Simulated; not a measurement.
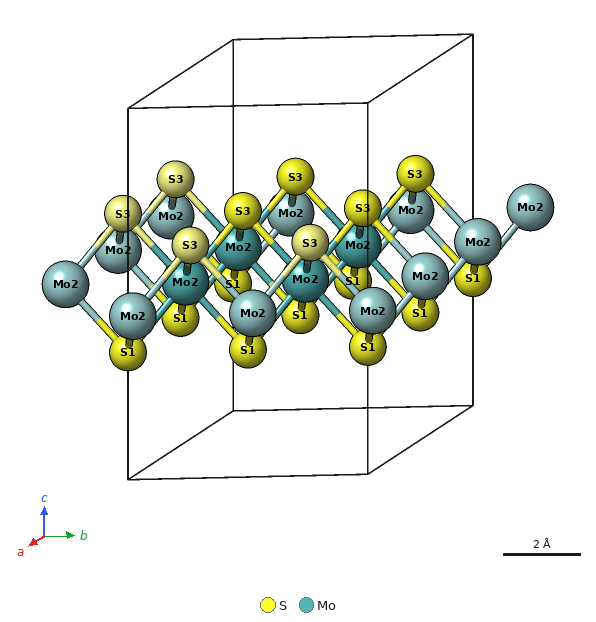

**Figure 1.** The structure as given in the input (ball-and-stick view of the 2 × 2 repeat of the cell, with the vacuum cut short, seen slightly off an axis; neighbours outside the cell are drawn fainter; atoms are numbered from 1 in the order of the input). An atom can appear more than once, as a periodic image. Near neighbours in the periodic cell (some may lie outside the picture): S has 3 Mo at 2.42 Å; Mo has 6 S at 2.42 Å.

**MoS2: single-point calculation**

MoS2 (slab, 3 atoms in the cell), computed with DFT PBE+D3(BJ), scalar-relativistic, plane waves, PAW, no spin polarisation.

The structure derives from an entry of the Crystallography Open Database. It belongs to a series of runs on one base structure; here: one layer taken out of the bulk. Figures and captions count atoms from 1; the log counts them from 0 in places.

## The input
```yaml
crystal:
  lattice:
    - [3.1334577148, 0.0, 0.0]
    - [-1.5667288574, 2.7136539827, 0.0]
    - [0.0, 0.0, 32.4115723037]
  atoms:
    - { symbol: S, position: [0.0, 0.0, 0.4505456551] }
    - { symbol: Mo, position: [0.6666666667, 0.3333333333, 0.5] }
    - { symbol: S, position: [0.3333333333, 0.6666666667, 0.5494543449] }
  periodic: [true, true, false]
basis:
  ecutwfc: 420
kpoints:
  mp_grid: { grid: [6, 6, 1] }
hamiltonian:
  xc: pbe
  dispersion: d3bj
scf:
  occupations: { method: gaussian, width: 0.1 }
output:
  forces: true
  stress: true
  eigenvalues: true
```

Launched with:
```bash
dft run input.yaml --threads 2 --pin off --max-ram 5120MiB --backend cpu --events-out ev --progress --plain --runs-dir out
```

## The program's output
```
Engine: dft, aarch64-unknown-linux-gnu
Pseudopotentials: kind: paw
Pseudopotential: S, paw, valence charge 6, recommended cutoff 420 eV (normal), S.paw
Pseudopotential: Mo, paw, valence charge 14, recommended cutoff 420 eV (normal), Mo.paw
Functional definition: PBE
  parameter kappa = 0.804
  parameter beta = 0.06672455060314922
  exchange = pbe_x(kappa = kappa, mu = beta*pi^2/3)
  correlation = pbe_c(beta = beta)
Crystal: 3 atoms, lattice volume = 275.599 Å³
Basis set: ecut = 420 eV, 5305 PW (Γ), exchange–correlation on 48×48×450 points (8 copies of the dense FFT grid, shifted against one another)
Bands: 17, of which v1, the nominal top of the filled ones, is band 13 counted from 1 (12 counted from 0)
Symmetry: 12 space group operations
Space group: P-3m1 (ITA 164), of the structure as read, at distance tolerance 6.5e-5 Å
k-points: 7 of 36
Non-local potential: S, projectors of the file, l = 0: 2, l = 1: 2, l = 2: 2
Non-local potential: Mo, projectors of the file, l = 0: 3, l = 1: 2, l = 2: 2, l = 3: 1
PAW form: soft (Blöchl's): semilocal exchange-correlation on the pseudo side does not see the compensation charge
PAW one-centre angular grid: S, 110 points (default); XC on 64 Gauss nodes
PAW one-centre angular grid: Mo, 590 points (default); XC on 64 Gauss nodes
Initial density: superposition of atomic densities (neutral atoms: chi_scale 0, normalization atom), corrected by the library's trained network
Initial wavefunctions: pseudopotential atomic-orbital guess
Functional: x = pbe(κ = 0.804, μ = 0.2195149727645171), c = pbe(β = 0.06672455060314922)
SCF iter   1: F=—  HF=-6762.959327 eV  |F-HF|=—  |Δ(HF+E_count)|=         —  Δρ=2.52e-3  dr2=2.23e-2  ethr=1.77e-3  ⟨swp⟩=13.3  Hψ=1135  notcnv=0
preconditioner: auto → LDOS  [insulator: Δε(μ)=0.114 eV  Ē_g=7.949 eV  σ=0.100 eV  W_gap=0.54  n_scr=18 (ndim 8)  ℏωp=9.5 eV  f_vac=0.779  D(μ)=1.49/eV (n_scr^D=10)  ε∞_Penn≈2.4  β→1.0]
SCF iter   2: F=—  HF=-6762.957714 eV  |F-HF|=—  |Δ(HF+E_count)|=   1.61e-3  Δρ=6.28e-4  dr2=1.63e-3  ethr=8.58e-5  ⟨swp⟩=3.1  Hψ=331  notcnv=0
SCF iter   3: F=—  HF=-6762.957415 eV  |F-HF|=—  |Δ(HF+E_count)|=   2.99e-4  Δρ=1.44e-4  dr2=1.03e-4  ethr=6.27e-6  ⟨swp⟩=3.9  Hψ=306  notcnv=0
SCF iter   4: F=—  HF=-6762.957399 eV  |F-HF|=—  |Δ(HF+E_count)|=   1.56e-5  Δρ=3.98e-5  dr2=4.79e-6  ethr=3.95e-7  ⟨swp⟩=3.3  Hψ=243  notcnv=0
SCF iter   5: F=—  HF=-6762.957234 eV  |F-HF|=—  |Δ(HF+E_count)|=   1.66e-4  Δρ=7.31e-6  dr2=1.57e-7  ethr=1.84e-8  ⟨swp⟩=4.1  Hψ=309  notcnv=0
SCF iter   6: F=-6762.957234 eV  HF=-6762.957234 eV  |F-HF|=1.57e-8  |Δ(HF+E_count)|=   2.83e-7  Δρ=3.00e-6  dr2=5.04e-8  ethr=3.85e-10  ⟨swp⟩=12.1  Hψ=818  notcnv=0
SCF 1 converged in 6 iterations: F = -6762.957234 eV  dr2 = 5.04e-8
  greatest PAW one-centre occupation: 0.998 electrons in one spin orbital (limit 2), on the Mo atom at site 1 (counted from 0), in its partial waves of l = 0
SCF converged after 6 iterations
Free energy (F): -6762.957234 eV
Harris-Foulkes:  -6762.957234 eV  (|F-HF|=1.57e-8)
Internal energy: -6762.948406 eV  (E = F + TS)
E sigma→0 (E₀):  -6762.952820 eV
Entropy (-TS):   -0.008828 eV (-2.943 meV/atom)
Fermi energy:    -5.111878 eV
--- Per-component energies (eV) ---
  E_band       = -576.323076
  E_kinetic    = 655.969676
  E_local      = -49601.891160  (includes V_loc(G=0)·N_el)
  E_nonlocal   = 199.437951
  E_hartree    = 24364.068642
  E_xc         = -378.154586
  E_vxc        = -404.516802  (∫ρ·V_xc dr)
  E_paw        = -4401.599431  (= ΣΔE_a)
  E_vpaw       = -153.436064  (= ΣTr[D̂ρ^β])
  E_aug_tail   = 0.000043  (compensation charges beyond the density's cutoff)
  E_ewald      = 22400.185475
  E_disp       = -0.965015  (pairwise vdW)
  E_smearing   = -0.008828  (= −TS)
  E_closure    = -0.000000  (closes the sum)
  Σ components = -6762.957234   (vs F -6762.957234, Δ=0.00e0)
--- Forces (eV/Å), atoms counted from 1 ---
  atom   1  S      0.00000000     0.00000000    -0.05087803
  atom   2  Mo    -0.00000000     0.00000000     0.00000000
  atom   3  S      0.00000000    -0.00000000     0.05087803
  max |Σ_I F_I| component: 4.21e-30 eV/Å
--- 2D stress c σ (N/m, compression-positive) ---
        0.507882       0.000000       0.000000
        0.000000       0.507882       0.000000
        0.000000       0.000000       0.000000
  P = ½ c Tr σ = 0.5079 N/m
--- Band table (eV; the first three rows and the last of 7) ---
  k-point 0: bands = ["-66.8573", "-40.9327", "-40.7973", "-40.7973", "-20.0641", "-18.9283", "-11.5859", "-8.8209", "-8.8209", "-8.1926", "-6.2053", "-5.9441", "-5.9441", "-5.1162", "-5.1162", "-1.8106", "-1.8106"]
  k-point 1: bands = ["-66.8460", "-40.9120", "-40.9055", "-40.8223", "-19.6237", "-18.7707", "-11.0344", "-9.9692", "-8.6281", "-8.0416", "-7.3146", "-6.7765", "-6.2643", "-4.7856", "-4.3772", "-2.6648", "-1.9304"]
  k-point 2: bands = ["-66.8231", "-41.1193", "-40.8717", "-40.8674", "-18.6861", "-18.2862", "-10.9957", "-10.5726", "-9.6452", "-8.8131", "-7.9563", "-6.9907", "-6.7767", "-4.0836", "-4.0615", "-1.8190", "-1.7577"]
  k-point 6: bands = ["-66.8059", "-41.0942", "-41.0942", "-40.8349", "-17.8114", "-17.8114", "-10.7952", "-10.7952", "-10.5970", "-9.0051", "-9.0051", "-8.9151", "-4.6387", "-4.6387", "-4.0668", "-1.7840", "-1.7840"]
```

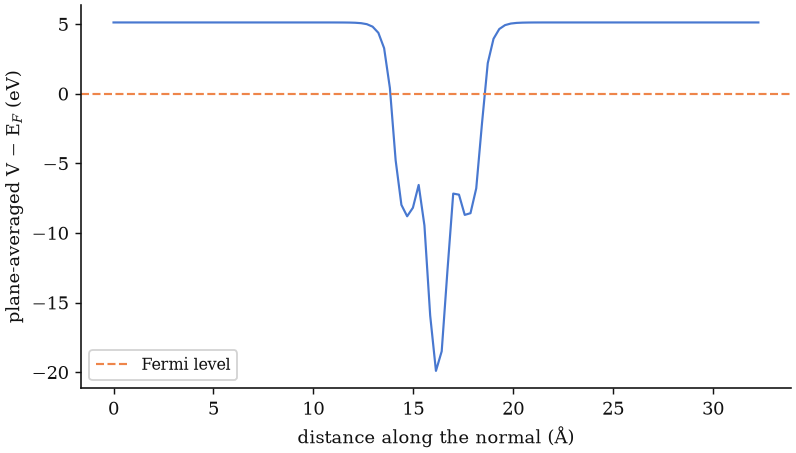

**Figure 2.** Plane average of the electrostatic potential energy of an electron across the cell, from the Fermi level. The vacuum level lies 5.11 eV above the Fermi level.

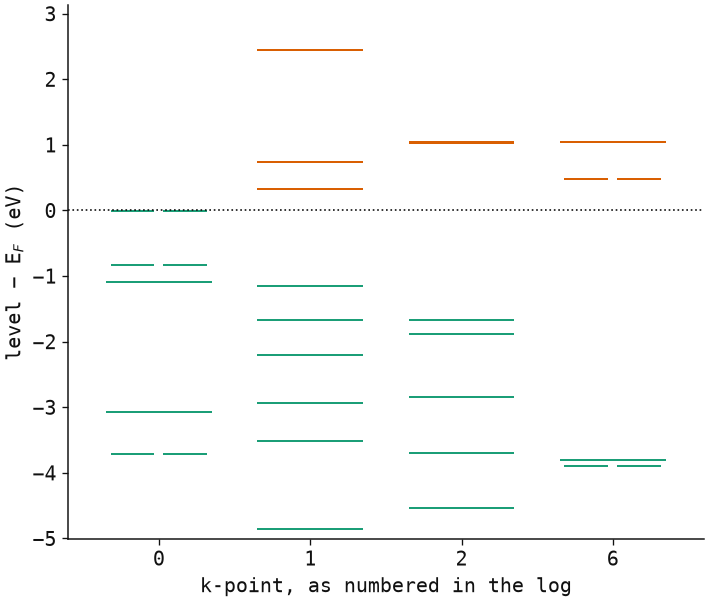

**Figure 3.** Kohn–Sham levels near the Fermi level (dotted) at the few k-points that the log prints; levels within 0.02 eV of each other stand side by side. The system is metallic on the full mesh.

## Key numbers

```json
{"quantity": "outcome", "value": "converged"}
{"quantity": "electrons treated", "value": "26"}
{"quantity": "free energy", "value": "−6762.9572 eV"}
{"quantity": "work function, top face", "value": "5.11 eV"}
{"quantity": "work function, bottom face", "value": "5.11 eV"}
{"quantity": "Fermi energy", "value": "−5.112 eV"}
{"quantity": "gap on the k-point mesh", "value": "none (metallic)"}
{"quantity": "work function (upper face)", "value": "5.11 eV"}
{"quantity": "largest force (length of the vector)", "value": "0.051 eV/Å"}
{"quantity": "hardware", "value": "2 threads of Arm Neoverse V1, 24 GiB of memory available, shared host"}
{"quantity": "wall time", "value": "1.6 s (CPU time 3.1 s)"}
{"quantity": "peak memory", "value": "0.46 GiB"}
```
